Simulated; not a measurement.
# ReBi2: geometry relaxation (part 1 of 2)

The run: geometry relaxation of ReBi2 (6 atoms in the cell). Method and program: DFT PBE+D3(BJ), scalar-relativistic, plane waves, PAW, no spin polarisation.

The structure was made by a generator, so it may or may not be a known phase. Figures and captions count atoms from 1; the log counts them from 0 in places.

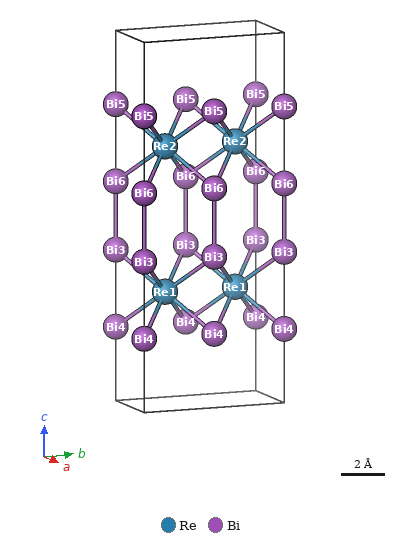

*The structure as given in the input (ball-and-stick view of the 1 × 2 repeat of the cell, with the vacuum cut short, seen slightly off an axis; atoms are numbered from 1 in the order of the input). An atom can appear more than once, as a periodic image.*

Input
```yaml
crystal:
  lattice:
    - [3.5282823, 0.0, 0.0]
    - [0.0, 3.5282823, 0.0]
    - [0.0, 0.0, 25.0]
  atoms:
    - { symbol: Re, position: [0.5, 0.5, 0.36215633] }
    - { symbol: Re, position: [0.5, 0.5, 0.63784367] }
    - { symbol: Bi, position: [0.0, 0.0, 0.4352] }
    - { symbol: Bi, position: [0.0, 0.0, 0.28911265] }
    - { symbol: Bi, position: [0.0, 0.0, 0.71088735] }
    - { symbol: Bi, position: [0.0, 0.0, 0.5648] }
  periodic: [true, true, false]
basis:
  ecutwfc: 420
kpoints:
  mp_grid: { grid: [6, 6, 1] }
hamiltonian:
  xc: pbe
  dispersion: d3bj
scf:
  occupations: { method: gaussian, width: 0.1 }
  lower_state_search: "off"
output:
  forces: true
  stress: true
  eigenvalues: true
relax:
  adjacent_minimum: "off"
  f_tol: 0.04
  max_steps: 70
  cell: { stress_2d_tol: 0.16 }
```

Machine: 1 thread of Intel Xeon @ 2.50GHz (Skylake/Cascade Lake), 189 GiB of memory available, shared host.

Run as:
```bash
dft run input.yaml --threads 1 --pin off --max-ram 2560MiB --backend cpu --events-out ev --progress --plain --runs-dir out
```

Log
```
Warning: crystal.periodic: the lattice vector that does not repeat stood 0.000° off the slab's normal, 25.000 Å along it as the deck builds it. The run solves the slab on a vector along the normal, 44.889 Å long, with every atom where it was (on the deck's vector they left 14.46 Å outside them, and the widest stretch free of ions among them is 3.24 Å). A fractional position that the run reports is one of the run's cell, which starts as this one, and not of the deck's: it goes into a deck with that cell's vectors. The slab on that cell runs as it stands in a deck that lists each atom with its symbol and moment, types crystal.periodic and leaves out crystal.checkpoint, crystal.saddle_side, crystal.structure_sha256, crystal.space_group, crystal.setting, crystal.reduce_to_primitive, crystal.supercell, crystal.defects and each atom's wyckoff. Where those keys changed the vectors of the plane, lay the indices of each lattice_plane and lattice_line anew on these rows. Along the normal they count this vector already. An outside_sphere can name other atoms there (type this run's as sites). In the order of the run's atom list the slab is: crystal.lattice: [[3.5282823, 0.0, 0.0], [0.0, 3.5282823, 0.0], [0.0, 0.0, 44.888735]]; position: [0.49999999999999994, 0.49999999999999994, 0.20169666732644617]; position: [0.49999999999999994, 0.49999999999999994, 0.35523593502913364]; position: [0.0, 0.0, 0.24237706854514832]; position: [0.0, 0.0, 0.16101626053841794]; position: [0.0, 0.0, 0.3959163418171619]; position: [0.0, 0.0, 0.31455553381043144];
crystal.periodic: the lattice vector that does not repeat stood 0.000° off the slab's normal, 25.000 Å along it as the deck builds it. The run solves the slab on a vector along the normal, 44.889 Å long, with every atom where it was (on the deck's vector they left 14.46 Å outside them, and the widest stretch free of ions among them is 3.24 Å). A fractional position that the run reports is one of the run's cell, which starts as this one, and not of the deck's: it goes into a deck with that cell's vectors. The slab on that cell runs as it stands in a deck that lists each atom with its symbol and moment, types crystal.periodic and leaves out crystal.checkpoint, crystal.saddle_side, crystal.structure_sha256, crystal.space_group, crystal.setting, crystal.reduce_to_primitive, crystal.supercell, crystal.defects and each atom's wyckoff. Where those keys changed the vectors of the plane, lay the indices of each lattice_plane and lattice_line anew on these rows. Along the normal they count this vector already. An outside_sphere can name other atoms there (type this run's as sites). In the order of the run's atom list the slab is: crystal.lattice: [[3.5282823, 0.0, 0.0], [0.0, 3.5282823, 0.0], [0.0, 0.0, 44.888735]]; position: [0.49999999999999994, 0.49999999999999994, 0.20169666732644617]; position: [0.49999999999999994, 0.49999999999999994, 0.35523593502913364]; position: [0.0, 0.0, 0.24237706854514832]; position: [0.0, 0.0, 0.16101626053841794]; position: [0.0, 0.0, 0.3959163418171619]; position: [0.0, 0.0, 0.31455553381043144];
Engine: dft, x86_64-unknown-linux-gnu
Pseudopotentials: kind: paw
Pseudopotential: Re, paw, valence charge 15, recommended cutoff 420 eV (normal), Re.paw
Pseudopotential: Bi, paw, valence charge 15, recommended cutoff 420 eV (normal), Bi.paw
Functional definition: PBE
  parameter kappa = 0.804
  parameter beta = 0.06672455060314922
  exchange = pbe_x(kappa = kappa, mu = beta*pi^2/3)
  correlation = pbe_c(beta = beta)
Crystal: 6 atoms, lattice volume = 558.810 Å³
Basis set: ecut = 420 eV, 10891 PW (Γ), exchange–correlation on 48×48×640 points (8 copies of the dense FFT grid, shifted against one another)
Bands: 54, of which v1, the nominal top of the filled ones, is band 45 counted from 1 (44 counted from 0)
Symmetry: 16 space group operations
Space group: P4/mmm (ITA 123), of the structure as read, at distance tolerance 8.2e-5 Å
k-points: 10 of 36
Non-local potential: Re, projectors of the file, l = 0: 3, l = 1: 2, l = 2: 2, l = 3: 1
Non-local potential: Bi, projectors of the file, l = 0: 2, l = 1: 2, l = 2: 2, l = 3: 2
PAW form: soft (Blöchl's): semilocal exchange-correlation on the pseudo side does not see the compensation charge
PAW one-centre angular grid: Re, 590 points (default); XC on 64 Gauss nodes
PAW one-centre angular grid: Bi, 590 points (default); XC on 64 Gauss nodes
Initial density: superposition of atomic densities (neutral atoms: chi_scale 0, normalization atom), corrected by the library's trained network
Initial wavefunctions: pseudopotential atomic-orbital guess
Functional: x = pbe(κ = 0.804, μ = 0.2195149727645171), c = pbe(β = 0.06672455060314922)
SCF iter   1: F=—  HF=-71320.177580 eV  |F-HF|=—  |Δ(HF+E_count)|=         —  Δρ=3.07e-3  dr2=4.43e-2  ethr=1.77e-3  ⟨swp⟩=12.4  Hψ=3077  notcnv=0
preconditioner: auto → LDOS  [metal: Δε(μ)=0.118 eV  Ē_g=16.098 eV  σ=0.100 eV  W_gap=0.46  n_scr=80 (ndim 8)  ℏωp=13.5 eV  f_vac=0.677  D(μ)=2.97/eV (n_scr^D=14)  β→1.0]
SCF iter   2: F=—  HF=-71320.183093 eV  |F-HF|=—  |Δ(HF+E_count)|=   5.51e-3  Δρ=1.36e-3  dr2=5.88e-2  ethr=4.92e-5  ⟨swp⟩=3.0  Hψ=1226  notcnv=0  defer=9
SCF iter   3: F=—  HF=-71320.179662 eV  |F-HF|=—  |Δ(HF+E_count)|=   3.43e-3  Δρ=6.94e-4  dr2=1.48e-2  ethr=4.92e-5  ⟨swp⟩=3.0  Hψ=710  notcnv=0  defer=9
SCF iter   4: F=—  HF=-71320.178672 eV  |F-HF|=—  |Δ(HF+E_count)|=   9.90e-4  Δρ=1.36e-4  dr2=8.05e-4  ethr=1.64e-5  ⟨swp⟩=2.7  Hψ=720  notcnv=0  defer=9
SCF iter   5: F=—  HF=-71320.178564 eV  |F-HF|=—  |Δ(HF+E_count)|=   1.07e-4  Δρ=5.42e-5  dr2=4.19e-5  ethr=8.95e-7  ⟨swp⟩=2.8  Hψ=817  notcnv=0  defer=9
SCF iter   6: F=—  HF=-71320.178778 eV  |F-HF|=—  |Δ(HF+E_count)|=   2.14e-4  Δρ=1.73e-5  dr2=3.45e-6  ethr=4.65e-8  ⟨swp⟩=3.3  Hψ=1132  notcnv=0  defer=9
SCF iter   7: F=—  HF=-71320.178778 eV  |F-HF|=—  |Δ(HF+E_count)|=   2.73e-7  Δρ=5.31e-6  dr2=2.92e-7  ethr=3.84e-9  ⟨swp⟩=3.2  Hψ=1126  notcnv=0  defer=9
SCF iter   8: F=-71320.178778 eV  HF=-71320.178778 eV  |F-HF|=2.62e-9  |Δ(HF+E_count)|=   1.67e-7  Δρ=2.01e-6  dr2=3.60e-8  ethr=1.11e-10  ⟨swp⟩=18.9  Hψ=3578  notcnv=0
SCF 1 converged in 8 iterations: F = -71320.178778 eV  dr2 = 3.60e-8
  greatest PAW one-centre occupation: 0.999 electrons in one spin orbital (limit 2), on the Re atom at site 1 (counted from 0), in its partial waves of l = 0
relax step   1: F+E_penalty+E_count = -71320.17877804 eV  Δ(F+E_penalty+E_count) = +0.000e0 eV  max|allowed force component| = 2.100e0 eV/Å  Δτ_max = 0.0000 Å  P = -18.788 N/m  Ω = 558.810 Å³  fix = [c, alpha, beta]  reactions: c +0.000 N/m  (8 SCF iters, dr2 threshold 1.00e-7 eV, accepted)
Crystal: 6 atoms, lattice volume = 532.617 Å³
Basis set: ecut = 420 eV, 10387 PW (Γ), exchange–correlation on 48×48×640 points (8 copies of the dense FFT grid, shifted against one another)
Initial density: handed on by an earlier stage of this run
Initial wavefunctions: those handed on with the density
iter 1 solved again at ethr=4.60e-4 eV; its pass at ethr=3.10e-3 eV (dr2=4.14e-1 eV) is discarded
SCF iter   1: F=—  HF=-71321.380696 eV  |F-HF|=—  |Δ(HF+E_count)|=         —  Δρ=6.93e-3  dr2=4.19e-1  ethr=4.60e-4  ⟨swp⟩=2.2  Hψ=3809  notcnv=0
preconditioner: auto → LDOS  [insulator: Δε(μ)=0.204 eV  Ē_g=16.534 eV  σ=0.100 eV  W_gap=0.71  n_scr=80 (ndim 8)  ℏωp=13.8 eV  f_vac=0.684  D(μ)=1.43/eV (n_scr^D=8)  ε∞_Penn≈1.7  β→1.0]
SCF iter   2: F=—  HF=-71321.545328 eV  |F-HF|=—  |Δ(HF+E_count)|=   1.65e-1  Δρ=9.84e-3  dr2=2.27e0  ethr=4.60e-4  ⟨swp⟩=5.3  Hψ=1047  notcnv=0  defer=1  recentre
SCF iter   3: F=—  HF=-71321.329554 eV  |F-HF|=—  |Δ(HF+E_count)|=   2.16e-1  Δρ=3.00e-3  dr2=8.77e-2  ethr=4.60e-4  ⟨swp⟩=3.9  Hψ=940  notcnv=0  defer=28
SCF iter   4: F=—  HF=-71321.320736 eV  |F-HF|=—  |Δ(HF+E_count)|=   8.82e-3  Δρ=5.33e-4  dr2=4.24e-3  ethr=9.74e-5  ⟨swp⟩=3.1  Hψ=743  notcnv=0  defer=28
SCF iter   5: F=—  HF=-71321.320670 eV  |F-HF|=—  |Δ(HF+E_count)|=   6.63e-5  Δρ=2.71e-4  dr2=2.47e-3  ethr=4.71e-6  ⟨swp⟩=3.0  Hψ=1029  notcnv=0  defer=28
SCF iter   6: F=—  HF=-71321.320484 eV  |F-HF|=—  |Δ(HF+E_count)|=   1.86e-4  Δρ=1.23e-4  dr2=1.54e-4  ethr=2.75e-6  ⟨swp⟩=2.9  Hψ=689  notcnv=0  defer=28
SCF iter   7: F=—  HF=-71321.320640 eV  |F-HF|=—  |Δ(HF+E_count)|=   1.56e-4  Δρ=5.22e-5  dr2=3.91e-5  ethr=1.71e-7  ⟨swp⟩=3.5  Hψ=1177  notcnv=0  defer=28
SCF iter   8: F=—  HF=-71321.320635 eV  |F-HF|=—  |Δ(HF+E_count)|=   5.08e-6  Δρ=1.90e-5  dr2=5.15e-6  ethr=4.34e-8  ⟨swp⟩=3.1  Hψ=964  notcnv=0  defer=28
SCF iter   9: F=—  HF=-71321.320634 eV  |F-HF|=—  |Δ(HF+E_count)|=   1.89e-7  Δρ=6.77e-6  dr2=6.69e-7  ethr=5.73e-9  ⟨swp⟩=2.9  Hψ=1014  notcnv=0  defer=28
SCF iter  10: F=-71321.320634 eV  HF=-71321.320634 eV  |F-HF|=5.08e-9  |Δ(HF+E_count)|=   1.76e-8  Δρ=1.37e-6  dr2=1.89e-8  ethr=6.67e-10  ⟨swp⟩=18.7  Hψ=3398  notcnv=0
the search or the solves at the SCF's close seem to have found levels that the self-consistency loop had missed (the run counts 1). By its estimate they hold under 1e-12 electrons; where the run keeps them, the occupations were computed again with them
SCF 2 converged in 10 iterations: F = -71321.320634 eV  dr2 = 1.89e-8
relax step   2: F+E_penalty+E_count = -71321.32063438 eV  Δ(F+E_penalty+E_count) = -1.142e0 eV  max|allowed force component| = 5.112e-1 eV/Å  Δτ_max = 0.1951 Å  P = -8.417 N/m  Ω = 532.617 Å³  energy of the carried Pulay correction = +2.453e-3 eV  fix = [c, alpha, beta]  reactions: c +0.000 N/m  (10 SCF iters, dr2 threshold 6.00e-7 eV, accepted)
Crystal: 6 atoms, lattice volume = 496.688 Å³
Basis set: ecut = 420 eV, 9775 PW (Γ), exchange–correlation on 48×48×640 points (8 copies of the dense FFT grid, shifted against one another)
iter 1 solved again at ethr=2.14e-4 eV; its pass at ethr=3.10e-3 eV (dr2=1.93e-1 eV) is discarded
SCF iter   1: F=—  HF=-71321.635072 eV  |F-HF|=—  |Δ(HF+E_count)|=         —  Δρ=3.16e-3  dr2=1.91e-1  ethr=2.14e-4  ⟨swp⟩=2.4  Hψ=3801  notcnv=0
preconditioner: auto → LDOS  [insulator: Δε(μ)=0.197 eV  Ē_g=16.731 eV  σ=0.100 eV  W_gap=0.78  n_scr=72 (ndim 8)  ℏωp=14.3 eV  f_vac=0.678  D(μ)=1.78/eV (n_scr^D=10)  ε∞_Penn≈1.7  β→1.0]
SCF iter   2: F=—  HF=-71321.662854 eV  |F-HF|=—  |Δ(HF+E_count)|=   2.78e-2  Δρ=3.92e-3  dr2=4.42e-1  ethr=2.12e-4  ⟨swp⟩=4.2  Hψ=1158  notcnv=0  recentre
SCF iter   3: F=—  HF=-71321.611226 eV  |F-HF|=—  |Δ(HF+E_count)|=   5.16e-2  Δρ=9.60e-4  dr2=1.68e-2  ethr=2.12e-4  ⟨swp⟩=4.0  Hψ=1275  notcnv=0  defer=20
SCF iter   4: F=—  HF=-71321.609351 eV  |F-HF|=—  |Δ(HF+E_count)|=   1.87e-3  Δρ=1.77e-4  dr2=1.85e-4  ethr=1.87e-5  ⟨swp⟩=3.2  Hψ=1017  notcnv=0  defer=20
SCF iter   5: F=—  HF=-71321.609488 eV  |F-HF|=—  |Δ(HF+E_count)|=   1.36e-4  Δρ=5.44e-5  dr2=2.01e-5  ethr=2.05e-7  ⟨swp⟩=4.1  Hψ=1357  notcnv=0  defer=20
SCF iter   6: F=—  HF=-71321.609490 eV  |F-HF|=—  |Δ(HF+E_count)|=   2.73e-6  Δρ=1.48e-5  dr2=9.07e-7  ethr=2.23e-8  ⟨swp⟩=3.3  Hψ=1133  notcnv=0  defer=20
iter 7 did not close the SCF: its close was put off until two iterations running show no level that it waits for move by more than its bar (scf_convergence_deferred on its scf_iter line)
SCF iter   7: F=-71321.609492 eV  HF=-71321.609492 eV  |F-HF|=1.01e-7  |Δ(HF+E_count)|=   1.36e-6  Δρ=4.00e-6  dr2=1.55e-7  ethr=6.67e-10  ⟨swp⟩=18.8  Hψ=3686  notcnv=0
iter 8 did not close the SCF: its close was put off until two iterations running show no level that it waits for move by more than its bar (scf_convergence_deferred on its scf_iter line)
SCF iter   8: F=-71321.609492 eV  HF=-71321.609492 eV  |F-HF|=9.36e-9  |Δ(HF+E_count)|=   1.63e-7  Δρ=1.21e-6  dr2=2.64e-8  ethr=1.72e-10  ⟨swp⟩=5.1  Hψ=2186  notcnv=0
SCF iter   9: F=-71321.609492 eV  HF=-71321.609492 eV  |F-HF|=6.59e-9  |Δ(HF+E_count)|=   2.18e-8  Δρ=3.82e-7  dr2=1.86e-9  ethr=2.93e-11  ⟨swp⟩=4.3  Hψ=1803  notcnv=0
SCF 3 converged in 9 iterations: F = -71321.609492 eV  dr2 = 1.86e-9
relax step   3: F+E_penalty+E_count = -71321.60949189 eV  Δ(F+E_penalty+E_count) = -2.889e-1 eV  max|allowed force component| = 2.296e-1 eV/Å  Δτ_max = 0.0775 Å  P = +0.173 N/m  Ω = 496.688 Å³  energy of the carried Pulay correction = +6.016e-3 eV  fix = [c, alpha, beta]  reactions: c +0.000 N/m  (9 SCF iters, dr2 threshold 6.00e-7 eV, accepted)
Crystal: 6 atoms, lattice volume = 494.873 Å³
Basis set: ecut = 420 eV, 9767 PW (Γ), exchange–correlation on 48×48×640 points (8 copies of the dense FFT grid, shifted against one another)
iter 1 solved again at ethr=2.48e-5 eV; its pass at ethr=3.10e-3 eV (dr2=2.23e-2 eV) is discarded
SCF iter   1: F=—  HF=-71321.622311 eV  |F-HF|=—  |Δ(HF+E_count)|=         —  Δρ=2.12e-3  dr2=2.15e-2  ethr=2.48e-5  ⟨swp⟩=3.5  Hψ=3122  notcnv=0
preconditioner: auto → LDOS  [metal: Δε(μ)=0.065 eV  Ē_g=16.748 eV  σ=0.100 eV  W_gap=0.35  n_scr=72 (ndim 8)  ℏωp=14.4 eV  f_vac=0.675  D(μ)=2.99/eV (n_scr^D=14)  β→1.0]
SCF iter   2: F=—  HF=-71321.619650 eV  |F-HF|=—  |Δ(HF+E_count)|=   2.66e-3  Δρ=7.29e-4  dr2=3.12e-3  ethr=2.39e-5  ⟨swp⟩=2.9  Hψ=1095  notcnv=0
SCF iter   3: F=—  HF=-71321.619123 eV  |F-HF|=—  |Δ(HF+E_count)|=   5.27e-4  Δρ=3.20e-4  dr2=1.73e-3  ethr=3.46e-6  ⟨swp⟩=3.3  Hψ=1335  notcnv=0
SCF iter   4: F=—  HF=-71321.618820 eV  |F-HF|=—  |Δ(HF+E_count)|=   3.03e-4  Δρ=5.99e-5  dr2=2.72e-5  ethr=1.92e-6  ⟨swp⟩=2.7  Hψ=918  notcnv=0
SCF iter   5: F=—  HF=-71321.618979 eV  |F-HF|=—  |Δ(HF+E_count)|=   1.59e-4  Δρ=2.15e-5  dr2=7.22e-6  ethr=3.03e-8  ⟨swp⟩=4.4  Hψ=1433  notcnv=0
iter 6 did not close the SCF: its close was put off until two iterations running show no level that it waits for move by more than its bar (scf_convergence_deferred on its scf_iter line)
SCF iter   6: F=-71321.618981 eV  HF=-71321.618980 eV  |F-HF|=5.26e-7  |Δ(HF+E_count)|=   5.04e-7  Δρ=7.87e-6  dr2=3.78e-7  ethr=6.67e-10  ⟨swp⟩=14.4  Hψ=3933  notcnv=0
SCF iter   7: F=-71321.618981 eV  HF=-71321.618981 eV  |F-HF|=1.24e-9  |Δ(HF+E_count)|=   6.77e-7  Δρ=2.18e-6  dr2=5.39e-8  ethr=4.20e-10  ⟨swp⟩=5.5  Hψ=2409  notcnv=0
SCF 4 converged in 7 iterations: F = -71321.618981 eV  dr2 = 5.39e-8
relax step   4: F+E_penalty+E_count = -71321.61898067 eV  Δ(F+E_penalty+E_count) = -9.489e-3 eV  max|allowed force component| = 4.906e-2 eV/Å  Δτ_max = 0.0732 Å  P = -0.442 N/m  Ω = 494.873 Å³  energy of the carried Pulay correction = +6.202e-3 eV  fix = [c, alpha, beta]  reactions: c +0.000 N/m  (7 SCF iters, dr2 threshold 6.00e-7 eV, accepted)
Crystal: 6 atoms, lattice volume = 493.615 Å³
Basis set: ecut = 420 eV, 9735 PW (Γ), exchange–correlation on 48×48×640 points (8 copies of the dense FFT grid, shifted against one another)
iter 1 solved again at ethr=3.24e-7 eV; its pass at ethr=3.10e-3 eV (dr2=2.92e-4 eV) is discarded
```

The PBE+D3(BJ) cell relaxation behind this (6 atoms in its input) took 6.5 min of wall time on one thread of Intel Xeon at 2.5 GHz (Skylake/Cascade Lake). The machine was shared, and the program was a development build.
